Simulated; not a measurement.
# MnSe in F-43m, not its usual structure: which magnetic order is lowest, part 2 of 2

A self-consistent run ends on one state, which hangs on the start. Several orders of MnSe in F-43m, not its usual structure are therefore started and their energies compared.

Plane-wave spin-polarised DFT; first run at PBEsol with U = 4 eV on Mn d; each input names its own settings.

So far, largest site moment (μB): step 2 (order 1, typed as ferro +) 4.41; step 3 (run 2 (antiferro q=(0,1/2,1/2) +−)) 4.34.

The database entry behind the starting cell is an old determination (1938), so it need not match the best structure at ambient conditions.

## 4. Order 3, typed as antiferro q=(0,0,1/2) +−

Level of this step: PBEsol with U = 4 eV on Mn d; plane-wave spin-polarised DFT, collinear, PAW, self-consistent single point; PAW set soft_1.

The density is converged from the given moments; the state reached depends on that start.

To compare like with like, the orbital state of the lowest run so far is carried over.

This order needs a doubled cell of 4 atoms.

This run holds the same structure in another cell (b 8.231 → 4.115 Å, c 7.128 → 8.231 Å, α 30.0 → 60.0°, β 54.7 → 60.0°).

Input file input.yaml:

```yaml
crystal:
  lattice:
    - [0.0, 2.91, 2.91]
    - [2.91, 0.0, 2.91]
    - [5.82, 5.82, 0.0]
  atoms:
    - { symbol: Mn, position: [0.0, 0.0, 0.0], spin: 4.5 }
    - { symbol: Mn, position: [0.0, 0.0, 0.5], spin: -4.5 }
    - { symbol: Se, position: [0.25, 0.25, 0.125] }
    - { symbol: Se, position: [0.25, 0.25, 0.625] }
magnetization:
  spin_polarized: true
kpoints:
  mp_grid: { grid: [8, 8, 4] }
hamiltonian:
  xc: pbesol
  hubbard:
    occupation_matrices:
      a0_more:
        matrix:
          - [0.9965, 0.0, 0.0, 0.0, 0.0]
          - [0.0, 0.9924, 0.0, 0.0, 0.0]
          - [0.0, 0.0, 0.9912, 0.0, 0.0]
          - [0.0, 0.0, 0.0, 0.9966, 0.0]
          - [0.0, 0.0, 0.0, 0.0, 0.9924]
      a0_less:
        matrix:
          - [0.0304, 0.0, 0.0, 0.0014, 0.0]
          - [0.0, 0.0842, 0.0, 0.0, 0.0]
          - [0.0, 0.0, 0.091, 0.0, 0.0]
          - [0.0014, 0.0, 0.0, 0.0288, 0.0]
          - [0.0, 0.0, 0.0, 0.0, 0.0842]
    sites:
      - { site: 0, l: d, u_eff: 4.0, starting_ns: [{ spin: up, occupation_matrix: a0_more }, { spin: down, occupation_matrix: a0_less }] }
      - { site: 1, l: d, u_eff: 4.0, starting_ns: [{ spin: up, occupation_matrix: a0_less }, { spin: down, occupation_matrix: a0_more }] }
    projectors: ortho-atomic
  pseudopotentials: { kind: paw, paw: { folder: soft_1 }, xc_functional: pbe }
scf:
  occupations: { method: fermi_dirac, width: 0.05 }
  lower_state_search: "off"
checkpoint:
  write: ground.run
  compress: false
  write_wavefunctions: false
  write_every: 100000
```

Started as:

```bash
> dft run input.yaml --threads 4 --pin off --max-ram 8192MiB --backend cpu --events-out ev --progress --plain --runs-dir out
```

Numbers of over 12 decimals in the logs are rounded to 6 here.

Output:

```text
[...]
Free energy (F): -18585.265824 eV
[...]
Internal energy: -18585.265824 eV  (E = F + TS)
E sigma→0 (E₀):  -18585.265824 eV
Fermi energy:    8.071587 eV
[...]
--- Specified on-site occupations, and those of the state reported ---
  electrons in the specified blocks: 10.5754 specified, 10.5568 found
[...]
Occupation matrices written to <dir>
[key lines of the parts left out:]
SCF converged after 12 iterations
Magnetization: 0.0000 μB (31.0000 up, 31.0000 down)
```

Wall time 19 s (4 threads of Arm Neoverse V1, shared host); peak memory 0.97 GiB; 73 s of CPU time.

Site moment by atom:

| atom | site moment (μB) |
| --- | --- |
| Mn1 | 4.35 |
| Mn2 | -4.35 |
| Se3 | 0.01 |
| Se4 | -0.01 |

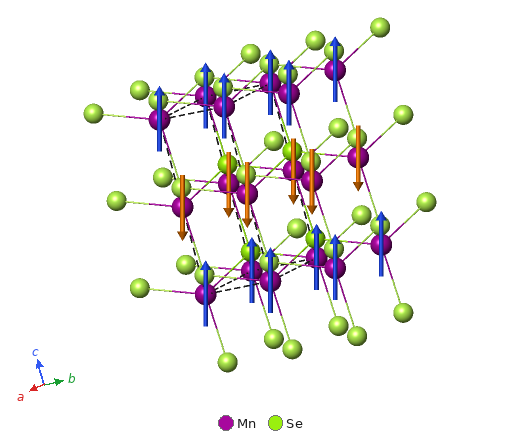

Site moment as arrows, the longest 4.35 μB. Up and down stand for the sign. Arrows give size and sign along the axis of quantisation, drawn up and down the page. The two directions have two colours. 1×2×1 cells are drawn. Some periodic images of atoms are drawn too.

The run ends antiferromagnetic, with moments up to 4.35 μB, 29.4 meV an atom below the first run in free energy.

## 5. Order 4, typed as ferro +

A self-consistent run from these starting moments shows which magnetic state they lead to.

An open shell under U can end in several orbital states, so this order is run again from the occupation matrices of the lowest run so far.

Edit input.yaml of step 4 so:

```diff
@@ -4,8 +4,6 @@
     - [2.91, 0.0, 2.91]
-    - [5.82, 5.82, 0.0]
+    - [2.91, 2.91, 0.0]
   atoms:
     - { symbol: Mn, position: [0.0, 0.0, 0.0], spin: 4.5 }
-    - { symbol: Mn, position: [0.0, 0.0, 0.5], spin: -4.5 }
-    - { symbol: Se, position: [0.25, 0.25, 0.125] }
-    - { symbol: Se, position: [0.25, 0.25, 0.625] }
+    - { symbol: Se, position: [0.25, 0.25, 0.25] }
 magnetization:
@@ -13,3 +11,3 @@
 kpoints:
-  mp_grid: { grid: [8, 8, 4] }
+  mp_grid: { grid: [8, 8, 8] }
 hamiltonian:
@@ -34,3 +32,2 @@
       - { site: 0, l: d, u_eff: 4.0, starting_ns: [{ spin: up, occupation_matrix: a0_more }, { spin: down, occupation_matrix: a0_less }] }
-      - { site: 1, l: d, u_eff: 4.0, starting_ns: [{ spin: up, occupation_matrix: a0_less }, { spin: down, occupation_matrix: a0_more }] }
     projectors: ortho-atomic
```

Output:

```text
[...]
Crystal: 2 atoms, lattice volume = 49.284 Å³
Basis set: ecut = 420 eV, 941 PW (Γ)
Bands: 22, of which v1, the nominal top of the filled ones, is band 16 counted from 1 (15 counted from 0)
Symmetry: 4 space group operations
k-points: 95 of 512 (time reversal used)
[...]
Starting moments: Σ|m| = 4.5 μB on 1 of 2 sites
[...]
Free energy (F): -9292.574035 eV
[...]
Internal energy: -9292.574032 eV  (E = F + TS)
E sigma→0 (E₀):  -9292.574034 eV
Entropy (-TS):   -0.000003 eV (-0.001 meV/atom)
Fermi energy:    8.163583 eV
[...]
--- Specified on-site occupations, and those of the state reported ---
  electrons in the specified blocks: 5.2877 specified, 5.2469 found
[...]
Occupation matrices written to <dir>
[key lines of the parts left out:]
SCF converged after 11 iterations
Magnetization: 5.0000 μB (18.0000 up, 13.0000 down)
```

Run time: 6.2 s. Hardware: 4 threads; peak memory 0.5 GiB.

The run ends ferromagnetic, with moments up to 4.41 μB.

It ends on the same state as the earlier run of this order.

## 6. Energies of the orders

Lowest of the starts tried; no proof of the ground state. Ranking, by row:

| typed order | final state | order kept | energy over the lowest (meV an atom) | energy (meV a magnetic atom) | largest moment (μB) | net moment (μB a cell) | atoms |
| --- | --- | --- | --- | --- | --- | --- | --- |
| antiferro q=(0,1/2,1/2) +- | antiferromagnetic | yes | 0 | 0 | 4.338 | 0 | 4 |
| antiferro q=(0,0,1/2) +- | antiferromagnetic | yes | 8.832 | 17.66 | 4.355 | 0 | 4 |
| ferro + | ferromagnetic | yes | 38.27 | 76.54 | 4.412 | 5 | 2 |

## 7. Do the couplings give these energies?

Couplings from a run on the lowest state (constrained moments), the nearest shells, then any above a tenth of the largest J:

| pair | distance (Å) | mean J (meV) | range within the shell (meV) |
| --- | --- | --- | --- |
| Mn–Mn | 4.12 | -4.27 | 0.16 |
| Mn–Mn | 5.82 | -0.0541 | 0.047 |
| Mn–Mn | 7.13 | 0.0430 | 0 |
| Mn–Mn | 8.23 | 6.7e-5 | 0.0083 |
| Mn–Mn | 9.20 | -0.00241 | 0 |
| Mn–Mn | 10.08 | 9.4e-4 | 0 |

With E = −Σ J e·e over ordered pairs, summed pair by pair out to 10.89 Å, the orders cost (meV a magnetic atom):

| typed order | self-consistent | from the couplings |
| --- | --- | --- |
| antiferro q=(0,1/2,1/2) +- | 0.0 | 0.0 |
| antiferro q=(0,0,1/2) +- | 17.7 | 15.3 |
| ferro + | 76.5 | 66.2 |

## 8. Results

```
lowest state found                : antiferromagnetic (typed antiferro q=(0,1/2,1/2) +−)
largest site moment in that state : 4.34 μB
net moment a cell in that state   : 0 μB
next state                        : antiferromagnetic, 17.7 meV a magnetic atom higher
```

Of the runs that finished, the antiferromagnetic state from the start «antiferro q=(0,1/2,1/2) +−» lies lowest, with moments up to 4.34 μB, 18 meV a magnetic atom below the next, another antiferromagnetic state. The moments on Mn change by no more than 2 % between the orders, so they keep their size. A coupling run on the lowest state with moments reads a negative rotation (-4.0 meV a cell at q = (-0.50, -0.50, 0.00) of its cell, a point of a coarse mesh), so another order, collinear or not, may lie lower; for orders in the ranking the self-consistent energies outweigh this reading. The couplings rank the orders as the self-consistent runs do; the largest miss is 10.4 meV, on an order at 76.5 meV.

**Limits.** Only 3 distinct end states were reached, which is no proof of the ground state: further patterns and wavevectors are not in the ranking. The cell is a database entry; whether it is the phase that this substance takes at low temperature was not checked, so the results belong to this structure alone. The program's own search for lower states was off in the run that this rests on.

[Logs and program files are shortened in this print: banners, set-up blocks, solver, clock and traceback lines can be left out without a mark of their own.]

[Logs are printed without paths, hosts, clocks, repeated set-up lines and the standing remarks that a program may print on its own settings, such as how far it seeks lower states.]

[Hosts, paths, dates, database ids (printed as entryN), source tags and the programs' standing remarks are cut or masked in the printed files.]

[Where a cell is said to come from a database of computed structures, the database is the Materials Project.]
